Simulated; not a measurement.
# Which magnetic order has the lowest energy in NiO?

NiO, cubic, space group Fm3̄m (No. 225), a = 4.172 Å. Several collinear patterns were run to self-consistency, and a Heisenberg model was made from the exchange couplings of one of them. Level: PBE+U, with U = 6 eV on Ni d.

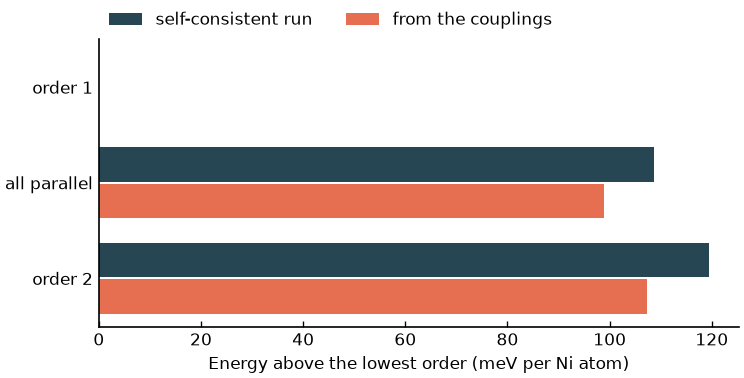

The table tells how many Ni neighbours at a given distance are antiparallel, for the strongest couplings that tell these orders apart (J in meV). Turning one neighbour from parallel to antiparallel adds 2J to the energy per atom.

| order | of 12 at 2.95 Å (J = 0.54) | of 6 at 4.17 Å (J = −8.68) | self-consistent (meV) | from couplings (meV) |
| --- | --- | --- | --- | --- |
| order 1 | 6 | 6 | 0.00 | 0.00 |
| all parallel | 0 | 0 | 108.7 | 98.9 |
| order 2 | 8 | 0 | 119.4 | 107.2 |

Of the three collinear orders, order 1 is lowest, 108.7 meV under the parallel one. By the couplings that comes mainly from the neighbours at 4.17 Å, of which 6 point the other way in order 1 and none in the parallel one. Order 2 costs the most, 119.4 meV. Other patterns weren't tried. The couplings were taken from small rotations of the moments in the lowest state alone, yet they place the other orders to within 12.1 meV. The measured Néel temperature is about 523 K (arXiv:1210.6675).

Unless a measurement is named, the values are calculated.

Run times and hardware (PBE+U, spin-polarised, NiO, cutoff 420 eV), all on 4 threads of Intel Xeon 6975P-C (Granite Rapids), shared host:

| run | atoms | k-mesh | wall time |
| --- | --- | --- | --- |
| SCF | 2 | 10×10×10 | 1.9 s |
| SCF | 4 | 10×5×10 | 0.95 s |
| SCF | 4 | 10×10×5 | 0.82 s |
| SCF, exchange couplings and bands, from a saved state | 4 | 10×10×5 | 4.3 min |

Each time is that of one step. Some steps read the files of earlier runs, which need not all be listed here.
